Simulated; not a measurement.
**Si_C in SiC (F-43m): charge-transition levels and formation energies**

Aim: at which Fermi levels does Si_C in SiC (F-43m) change its charge? The model is a cell of 54 host atoms with 1 C taken out and 1 Si put in.

Calculated with an electronic-structure code; place-levels on r2SCAN runs: charge-transition levels and formation energies with image-charge correction and potential alignment at the atomic sites.

The experiments to compare with:

For SiC, cubic 3C zincblende (literature value), “Insight into the structural, elastic and electronic properties of a new orthorhombic 6O-SiC polytype” (2020, pmc:7200658) quotes earlier work: band gap (indirect gap) 2.4 eV [literature value; measurement temperature and method not stated].

This is a report of a sequence of runs, with most program output left out.

### Step 1. The starting structure

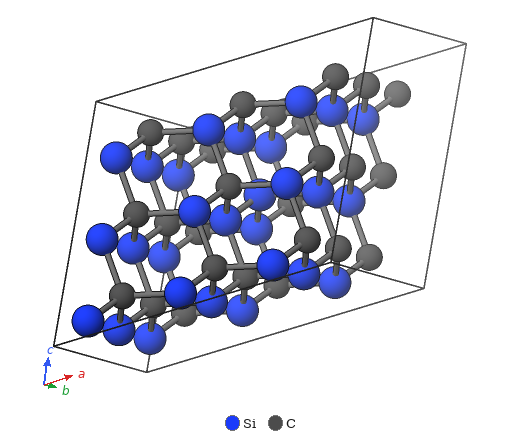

Start, viewed slightly off an axis; silicon blue, carbon dark grey.

The cell holds 54 atoms: 28 Si and 26 C. Cell: a = 9.242 Å, b = 9.242 Å, c = 9.242 Å, α = 60.0°, β = 60.0°, γ = 60.0°. It derives from SiC (space group F-43m). Nearest the centre at fractional (0.417, 0.417, 0.417): Si28 at 0.00 Å, Si29 at 1.89 Å, Si45 at 1.89 Å, Si33 at 1.89 Å, Si27 at 1.89 Å, C46 at 3.08 Å, C34 at 3.08 Å, C30 at 3.08 Å.

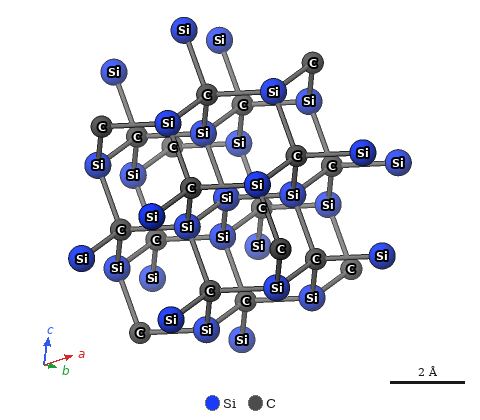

The atoms within 5 Å of the centre.

Screening for the image-charge correction: ε∞ = 7.01, ε0 = 10.34, computed on the host (DFPT, PBEsol, on the LDA cell), and a cell off the functional's own equilibrium shifts the ionic part.

The cell's shortest repeat is 9.2 Å.

### Step 2. The runs of each charge state

A transition level is the Fermi level at which two charge states cost the same, so each charge needs its own total energy, at its own relaxed structure.

Random displacements of about 0.05 Å break the site symmetry at the start, so that the relaxation can reach a distorted minimum if there is one. Forces are taken on a 2×2×2 shifted mesh. The cell holds 2 electrons more than the neutral one, with a uniform background that keeps it neutral on the whole.

The sampling was tested on the host first: at the k-points planned (1x1x1 shifted 0.25 0.25 0.25) its energy lies 0.119 eV an atom from the dense-mesh value, so the final energies take a denser sampling.

One state's input; the others differ in charge, spin, start and seed, and in occupations where the table says so.

The input, qm2.relax/input.yaml:

```yaml
crystal:
  lattice:
    - [0.0, 6.53484224, 6.53484224]
    - [6.53484224, 0.0, 6.53484224]
    - [6.53484224, 6.53484224, 0.0]
  atoms:
    - { symbol: Si, position: [0.0, 0.0, 0.0] }
    - { symbol: C, position: [0.08333333, 0.08333333, 0.08333333] }
[... 7 atom lines left out ...]
    - { symbol: C, position: [0.08333333, 0.41666667, 0.41666667] }
[... 1 atom line left out ...]
    - { symbol: C, position: [0.08333333, 0.41666667, 0.75] }
[... 3 atom lines left out ...]
    - { symbol: C, position: [0.08333333, 0.75, 0.41666667] }
[... 5 atom lines left out ...]
    - { symbol: C, position: [0.41666667, 0.08333333, 0.41666667] }
[... 1 atom line left out ...]
    - { symbol: C, position: [0.41666667, 0.08333333, 0.75] }
[... 1 atom line left out ...]
    - { symbol: C, position: [0.41666667, 0.41666667, 0.08333333] }
    - { symbol: Si, position: [0.33333333, 0.33333333, 0.33333333] }
    - { symbol: Si, position: [0.41666667, 0.41666667, 0.41666667] }
    - { symbol: Si, position: [0.33333333, 0.33333333, 0.66666667] }
    - { symbol: C, position: [0.41666667, 0.41666667, 0.75] }
[... 1 atom line left out ...]
    - { symbol: C, position: [0.41666667, 0.75, 0.08333333] }
    - { symbol: Si, position: [0.33333333, 0.66666667, 0.33333333] }
    - { symbol: C, position: [0.41666667, 0.75, 0.41666667] }
    - { symbol: Si, position: [0.33333333, 0.66666667, 0.66666667] }
[... 4 atom lines left out ...]
    - { symbol: C, position: [0.75, 0.08333333, 0.41666667] }
[... 3 atom lines left out ...]
    - { symbol: C, position: [0.75, 0.41666667, 0.08333333] }
    - { symbol: Si, position: [0.66666667, 0.33333333, 0.33333333] }
    - { symbol: C, position: [0.75, 0.41666667, 0.41666667] }
    - { symbol: Si, position: [0.66666667, 0.33333333, 0.66666667] }
[... 3 atom lines left out ...]
    - { symbol: Si, position: [0.66666667, 0.66666667, 0.33333333] }
[... 2 atom lines left out ...]
    - { symbol: C, position: [0.75, 0.75, 0.75] }
  host:
    repeats: [3, 3, 3]
    atoms:
      - { symbol: Si, position: [0.0, 0.0, 0.0] }
      - { symbol: C, position: [0.25, 0.25, 0.25] }
total_charge: -2
basis:
  ecutwfc: 500
  xc_grid: 2
hamiltonian:
  xc: r2scan
kpoints:
  mp_grid: { grid: [2, 2, 2], shift: [0.5, 0.5, 0.5] }
scf:
  occupations: { method: fixed }
  max_iter: 100
output:
  forces: true
  charged_corrections:
    epsilon: 7.01
    static_epsilon: 10.34
    defect_position: [0.416667, 0.416667, 0.416667]
relax:
  f_tol: 0.02
  max_steps: 80
  random_displacement: { amplitude: 0.05, seed: 5663 }
checkpoint:
  write: "../qm2.relax.run"
  compress: false
  write_wavefunctions: true
  write_every: 100000
```

Started as:

```console
> dft run input.yaml --threads 4 --pin off --max-ram 7536MiB --backend cpu --events-out ev --progress --plain --runs-dir out
```

The run of this state that the levels use, under r2SCAN:

The input, qm2.point/input.yaml:

```yaml
crystal:
  checkpoint: "../qm2.relax.run"
  host: checkpoint
total_charge: -2
basis:
  ecutwfc: 500
  xc_grid: 2
hamiltonian:
  xc: r2scan
kpoints:
  mp_grid: { grid: [2, 2, 2], shift: [0.5, 0.5, 0.5] }
scf:
  occupations: { method: fixed }
  max_iter: 100
output:
  forces: true
  eigenvalues: true
  charged_corrections:
    epsilon: 7.01
    static_epsilon: 10.34
    defect_position: [0.416667, 0.416667, 0.416667]
  eigenstates: { localisation: true }
  populations: true
  band_densities: [{ bands: [v1, v1] }, { bands: [c1, c1] }]
  write_density: true
  write_potential: true
  volumetric_format: npy
checkpoint:
  read: "../qm2.relax.run"
  write: "../qm2.point.run"
  compress: false
  write_wavefunctions: false
  write_every: 100000
```

Relaxations under r2SCAN at a 2×2×2 shifted mesh; times on 4 threads of Arm Neoverse V1, shared host:

```tsv
charge	moment (μB)	occupations	outcome	steps	largest displacement against the far atoms (Å)	time
−2	0	fixed	converged	7	0.26	2.7 min
−1	1	fixed	converged	6	0.25	6.2 min
0	0	fixed	converged	5	0.24	2 min
+1	1	fixed	converged	6	0.27	7.1 min
+2	0	fixed	converged	11	0.30	4.2 min
−2	2	fixed	converged	8	0.28	7.8 min
+2	2	fixed	converged	6	0.30	6.2 min
```

Single points under r2SCAN at a 2×2×2 shifted mesh; times on 4 threads of Arm Neoverse V1, shared host:

```tsv
charge	moment (μB)	occupations	outcome	time
−2	0	fixed	converged	25 s
−1	1	fixed	converged	61 s
0	0	fixed	converged	24 s
+1	1	fixed	converged	58 s
+2	0	fixed	converged	22 s
−2	2	fixed	converged	59 s
+2	2	fixed	converged	52 s
```

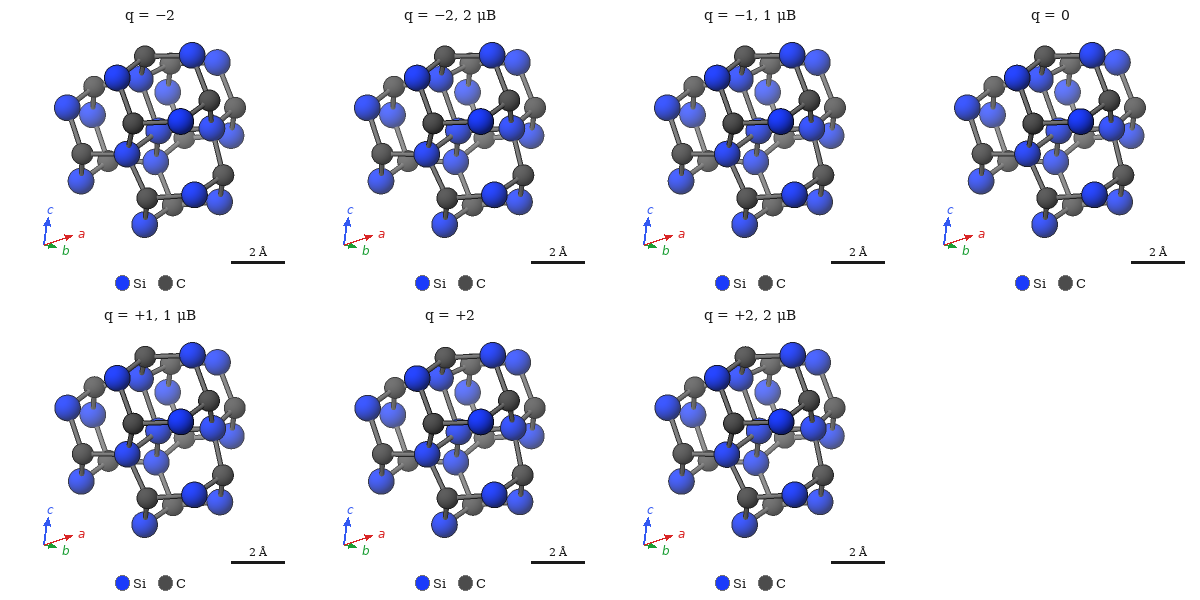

The structures near the centre after relaxation with r2SCAN, by charge.

Distances (Å) from Si28 to the nearest atoms after relaxation with r2SCAN:

```tsv
charge	moment (μB)	1.	2.	3.	4.	5.	6.
−2	0	Si 2.13	Si 2.13	Si 2.13	Si 2.14	C 3.12	C 3.12
−2	2	Si 2.13	Si 2.13	Si 2.13	Si 2.14	C 3.11	C 3.12
−1	1	Si 2.13	Si 2.13	Si 2.13	Si 2.13	C 3.13	C 3.13
0	0	Si 2.12	Si 2.12	Si 2.12	Si 2.12	C 3.13	C 3.13
+1	1	Si 2.13	Si 2.15	Si 2.16	Si 2.17	C 3.11	C 3.11
+2	0	Si 2.13	Si 2.18	Si 2.18	Si 2.22	C 3.09	C 3.09
+2	2	Si 2.18	Si 2.18	Si 2.18	Si 2.19	C 3.12	C 3.12
```

### Step 3. Placing the levels, r2SCAN

A charged cell interacts with its images and the background, and its potential has another zero than the host's. place-levels removes the first by a point-charge model, screened by the static dielectric constant since the ions have relaxed around the charge, and the second by comparing potentials at atoms far from the defect.

The host is a run of the defect-free crystal in the same cutoffs, grids and k-points, so that basis and sampling errors cancel in part in the differences. The host is run in a cell of 2 atoms on a matching mesh. Its band edges are searched through the zone by a band path, so the gap is smaller than, or equal to, that on the mesh. Chemical potentials are energies per atom of C (diamond) and Si (diamond), run with the same functional and cutoff. Carbon is taken as diamond, which semilocal functionals can put about 0.1 eV an atom over graphite.

The input, levels.point.yaml:

```yaml
host:
  run: host.point.run
states: [qm2.point.run, qm1_M1.point.run, q0.point.run, qp1_M1.point.run, qp2.point.run, qm2_M2.point.run, qp2_M2.point.run]
geometry_from:
  qm2.point.run: qm2.relax.run
  qm1_M1.point.run: qm1_M1.relax.run
  q0.point.run: q0.relax.run
  qp1_M1.point.run: qp1_M1.relax.run
  qp2.point.run: qp2.relax.run
  qm2_M2.point.run: qm2_M2.relax.run
  qp2_M2.point.run: qp2_M2.relax.run
  host.point.run: host.relax.run
chemical_potentials:
  C:
    energy: -251.555749
    dataset: <sha256 of the dataset>
  Si:
    energy: -639.066011
    dataset: "<sha256 of the dataset>"
epsilon: 7.01
static_epsilon: 10.34
vertical:
  - { from: qm2.point.run, to: qm2.point_neutral.run }
  - { from: qm1_M1.point.run, to: qm1_M1.point_neutral.run }
  - { from: qp1_M1.point.run, to: qp1_M1.point_neutral.run }
  - { from: qp2.point.run, to: qp2.point_neutral.run }
  - { from: qm2_M2.point.run, to: qm2_M2.point_neutral.run }
  - { from: qp2_M2.point.run, to: qp2_M2.point_neutral.run }
```

Started as:

```console
> dft place-levels levels.point.yaml -- --threads 4 --pin off --max-ram 7536MiB
```

Run time: 0.83 s. Hardware: 4 threads of Arm Neoverse V1, shared host.

Under r2SCAN the gap is 1.71 eV, (+2/+1) -0.08 (outside the gap) (with band filling), (+1/0) 0.32, (0/−1) 1.77 (outside the gap) (with band filling), (−1/−2) 1.75 (outside the gap) (with band filling) eV.

Levels between the charges placed, in eV above the valence top:

```tsv
	gap (eV)	(+2/+1)	(+1/0)	(0/−1)	(−1/−2)
r2SCAN	1.71	-0.08	0.32	1.77	1.75
```

Corrections by state:

```tsv
charge	moment (μB)	image terms and alignment (eV)	band filling (eV)	ε used	over the lowest of its charge, as the program ranks them, band filling apart (eV)
+2	2.0	1.043	-0.124	10.34	0.000
+1	1.0	0.340	-	10.34	0.000
0	0.0	0.000	-	-	0.000
−1	1.0	0.024	-0.633	10.34	0.000
−2	0.0	0.405	-1.656	10.34	0.000
+2	0.0	1.018	-	10.34	0.020
−2	2.0	0.391	-	10.34	0.809
```

The charged structures listed were also run neutral, and place-levels reads from each pair, by the potential or the spins, how wide the charge is by which they differ; that can be the carrier of either run.

```tsv
charge	rms radius (Å)	spread where it is widest against the cell (Å)	wide from (Å)	reading
+2	2.1	1.24	1.31	narrow
+1	2.5	1.63	1.31	wide
−1	5.2	3.00	1.31	wide
−2	5.2	3.01	1.31	wide
```

The neutral runs of these pairs need not share the spin of the lowest neutral state, and very wide values only mean spread over the cell.

From the program's caveats on the states, each cut to its opening words:

- charge +2 (2 μB): it parts from the run that its charge is read beside by 2 carriers, of which the mean alone is read, by its potential at epsilon 7.01, taken for that of held [...]
- charge +2 (2 μB): a band-filling correction moves a carrier to the host's band edge, which changes its energy by -0.124 eV
- charge +2 (2 μB): its alignment with the host at atomic sites is doubtful: the mean over the far sites moves by -0.1204 eV from their farther parts to their nearer, more than [...]
- charge +2 (2 μB), +1 (1 μB), −1 (1 μB), −2 (2 μB): flagged: stability check not made
- charge +1 (1 μB): it parts from the run at its places by a charge that spreads by about 1.6 Å along one vector (1.3 Å or more is wide), by its potential at epsilon 7.01, taken [...]
- charge +1 (1 μB), +2, −2 (2 μB): filled levels lie above empty ones at the fixed electron count
- charge 0: its alignment with the host at atomic sites is doubtful: the mean over the far sites moves by +0.1525 eV from their farther parts to their nearer, more than [...]
- charge −1 (1 μB), −2: it parts from the run at its places by a charge that spreads by about 3 Å along one vector (1.3 Å or more is wide), by its potential at epsilon 7.01, taken for [...]
- charge −1 (1 μB): a band-filling correction moves a carrier to the host's band edge, which changes its energy by -0.633 eV
- charge −1 (1 μB): its alignment with the host at atomic sites is doubtful: the mean over the far sites moves by +0.1247 eV from their farther parts to their nearer, more than [...]
- charge −2: a band-filling correction moves a carrier to the host's band edge, which changes its energy by -1.656 eV
- charge −2: its alignment with the host at atomic sites is doubtful: the mean over the far sites moves by +0.0967 eV from their farther parts to their nearer, more than [...]
- charge +2: it parts from the run at its places by a charge that spreads by about 1.8 Å along one vector (1.3 Å or more is wide), by its potential at epsilon 7.01, taken [...]
- charge +2: its alignment with the host at atomic sites is doubtful: the mean over the far sites moves by -0.0938 eV from their farther parts to their nearer, more than [...]

The host's formation energy from the elements is -0.356 eV per atom; it sets how far the chemical potentials can move.

Limit set by the element alone; other compounds of these elements are not counted. Chemical potentials from the elements' reference states: C 0.00 eV, Si -0.71 eV. Formation energy by charge state (C-rich; gap 1.71 eV):

```tsv
charge	at valence top (eV)	at conduction bottom (eV)	correction included (eV)
+2	5.38	8.81	0.92
+1	5.30	7.02	0.34
0	5.62	5.62	0.00
−1	7.39	5.68	-0.61
−2	9.14	5.72	-1.25
```

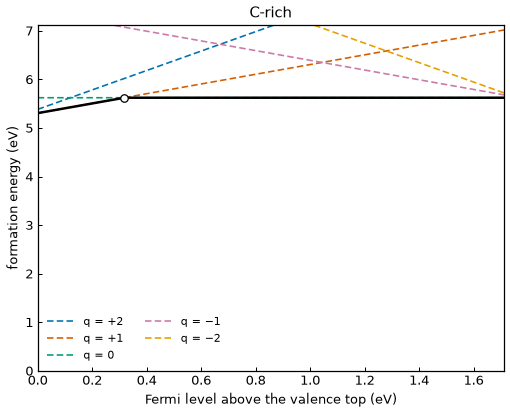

Formation energy against Fermi level; the thick line follows the lowest charge state and circles mark the transition levels.

Limit set by the element alone; other compounds of these elements are not counted. Chemical potentials from the elements' reference states: Si 0.00 eV, C -0.71 eV. Formation energies (Si-rich), with the Fermi level at the valence top and at the conduction bottom (gap 1.71 eV):

```tsv
charge	at valence top (eV)	at conduction bottom (eV)	correction included (eV)
+2	3.96	7.38	0.92
+1	3.88	5.59	0.34
0	4.20	4.20	0.00
−1	5.97	4.25	-0.61
−2	7.72	4.29	-1.25
```

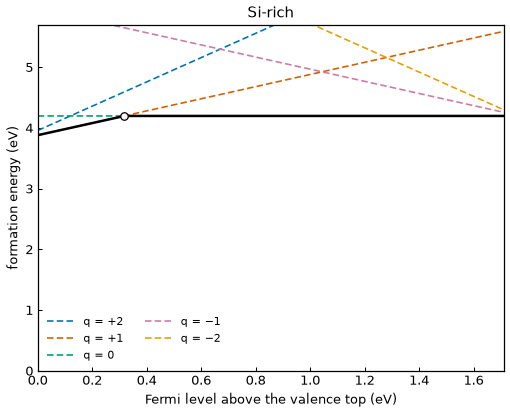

Formation energy against Fermi level; the thick line follows the lowest charge state and circles mark the transition levels.

### Step 4. Levels against the band edges, PBEsol

PBEsol on the same structure is run to see how far the result rests on the functional, though not on the errors that semilocal functionals share.

qm2.pbesol/input.yaml, as its differences from qm2.point/input.yaml of step 2:

```diff
@@ -5,6 +5,6 @@
 basis:
-  ecutwfc: 500
+  ecutwfc: 420
   xc_grid: 2
 hamiltonian:
-  xc: r2scan
+  xc: pbesol
 kpoints:
@@ -12,3 +12,3 @@
 scf:
-  occupations: { method: fixed }
+  occupations: { method: fermi_dirac, width: 0.01 }
   max_iter: 100
@@ -28,4 +28,3 @@
 checkpoint:
-  read: "../qm2.relax.run"
-  write: "../qm2.point.run"
+  write: "../qm2.pbesol.run"
   compress: false
```

Elapsed: 27 s, on 4 threads; peak memory 1.9 GiB.

The input, levels.pbesol.yaml:

```yaml
host:
  run: host.pbesol.run
  levels_from: { run: edges.pbesol.run }
states: [qm2.pbesol.run, qm1_M1.pbesol.run, q0.pbesol.run, qp1_M1.pbesol.run, qp2.pbesol.run, qm2_M2.pbesol.run, qp2_M2.pbesol.run]
geometry_from:
  qm2.pbesol.run: qm2.relax.run
  qm1_M1.pbesol.run: qm1_M1.relax.run
  q0.pbesol.run: q0.relax.run
  qp1_M1.pbesol.run: qp1_M1.relax.run
  qp2.pbesol.run: qp2.relax.run
  qm2_M2.pbesol.run: qm2_M2.relax.run
  qp2_M2.pbesol.run: qp2_M2.relax.run
  host.pbesol.run: host.relax.run
chemical_potentials:
  C:
    energy: -246.667945
    dataset: <sha256 of the dataset>
  Si:
    energy: -621.491642
    dataset: "<sha256 of the dataset>"
```

Started as:

```console
> dft place-levels levels.pbesol.yaml -- --threads 4 --pin off --max-ram 7536MiB
```

Run time: 0.46 s. Hardware: 4 threads.

Under PBEsol the gap is 1.24 eV, (+2/+1) 0.00 (with band filling), (+1/0) 0.32, (0/−1) 1.28 (outside the gap) (with band filling), (−1/−2) 1.26 (outside the gap) (with band filling) eV; the stage before (r2SCAN) gave a gap of 1.71 eV and levels within 0.49 eV of these.

### Step 5. What a wrong or other choice does

A choice is tested by changing it alone.

levels.try0.yaml is levels.point.yaml with these lines changed:

```diff
-epsilon: 7.01
-static_epsilon: 10.34
+epsilon: 500.0
+static_epsilon: 500.0
```

Started as:

```console
> dft place-levels levels.try0.yaml -- --threads 4 --pin off --max-ram 7536MiB
```

The job ended after 0.79 s (4 threads of Arm Neoverse V1, shared host).

The change: a very large dielectric constant, which removes the point-charge term and changes the alignment.

Levels in eV above the valence top; the changed ones are not the defect's:

```tsv
	gap (eV)	(+2/+1)	(+1/0)	(0/−1)	(−1/−2)
changed	1.71	0.28	0.48	1.77	1.75
as set up	1.71	-0.08	0.32	1.77	1.75
```

The largest shift is 0.36 eV, band-filling terms included.

### Step 6. Side by side

Levels between neighbouring charges, in eV above each run's own valence top:

```tsv
	gap (eV)	(+2/+1)	(+1/0)	(0/−1)	(−1/−2)	CPU time a state at this stage (restarts are quicker than cold starts)
r2SCAN, 2×2×2 shifted mesh	1.71	-0.08	0.32	1.77	1.75	2.8 min
PBEsol on r2SCAN structures, 2×2×2 shifted mesh	1.24	0.00	0.32	1.28	1.26	2.9 min
```

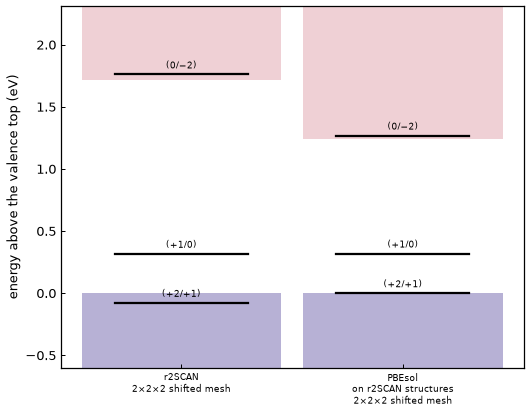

Levels between stable charges at each rung, each against its own band edges (shaded).

### Step 7. What came out

```json
{
 "gap of the host": "1.71 eV (r2SCAN)",
 "level (plus 2/plus 1)": "0.08 eV below the valence top (-0.20 eV above the valence top without the band-filling term)",
 "level (plus 1/0)": "0.32 eV above the valence top",
 "level (0/minus 1)": "1.77 eV above the valence top, past the conduction bottom, not a change between lowest states (2.40 eV above the valence top without the band-filling term)",
 "level (minus 1/minus 2)": "1.75 eV above the valence top, past the conduction bottom, not a change between lowest states (2.78 eV above the valence top without the band-filling term)",
 "lowest of the charges placed, just above the valence top (0.02 eV)": "+1",
 "lowest of the charges placed, just below the conduction bottom (0.02 eV)": "0",
 "lowest formation energy at mid-gap of the charges run, C-rich": "5.62 eV",
 "lowest formation energy at mid-gap of the charges run, Si-rich": "4.20 eV"
}
```

What this shows: Of the charges placed (−2, −1, 0, +1 and +2), the lowest changes at 0.32 eV (+1/0) above the valence top, in a gap of 1.71 eV. (+1/0) lies nearer to a band edge than the share of the finite-size correction in it (0.34 eV), and that correction holds for a localised charge alone. States placed: +2 at 2 μB and 0 μB; +1 at 1 μB; 0 at 0 μB; −1 at 1 μB; −2 at 0 μB and 2 μB. Other spin states or structures, where not listed, weren't placed. The program finds carriers beyond a band edge of the host and adds a band-filling term at charge −2 (-1.66 eV), −1 (-0.63 eV) and +2 (-0.12 eV); steps to such a charge show no bound level, and a defect level inside a band would be read the same way. The program doubts the alignment of potentials for at least one state, a sign that the cell is small. Limits: r2SCAN makes the gap too small and tends to spread out bound carriers.

Calculation against experiment:

| quantity | measured | PBEsol | r2SCAN |
| --- | --- | --- | --- |
| band gap (least gap of the host) (eV) | 2.4 | 1.24 (-1.16 eV) | 1.71 (-0.69 eV) |

Measured values from pmc:7200658 (2020).

**Verdict.** For the band gap, of the levels listed nearest comes r2SCAN (-0.69 eV, a clear miss) and farthest PBEsol (-1.16 eV, a clear miss). Local and semilocal functionals usually give gaps below the measured ones. Zero-point and thermal motion shift the measured gap.

[Logs are printed without paths, hosts, clocks, repeated set-up lines and the standing remarks that a program may print on its own settings, such as how far it seeks lower states.]

[Hosts, paths, dates, database ids (printed as entryN), source tags and the programs' standing remarks are cut or masked in the printed files.]

[Where a table of states has a column of steps, it counts the stored structures, which are thinned; the runs took as many ionic steps or more.]

[A defect's name tells the site on which it was built; relaxed atoms can leave that site.]

[For some hosts the program warned that the k-mesh of the response run may be too coarse for force constants and the static dielectric constant; such warnings are not shown here.]
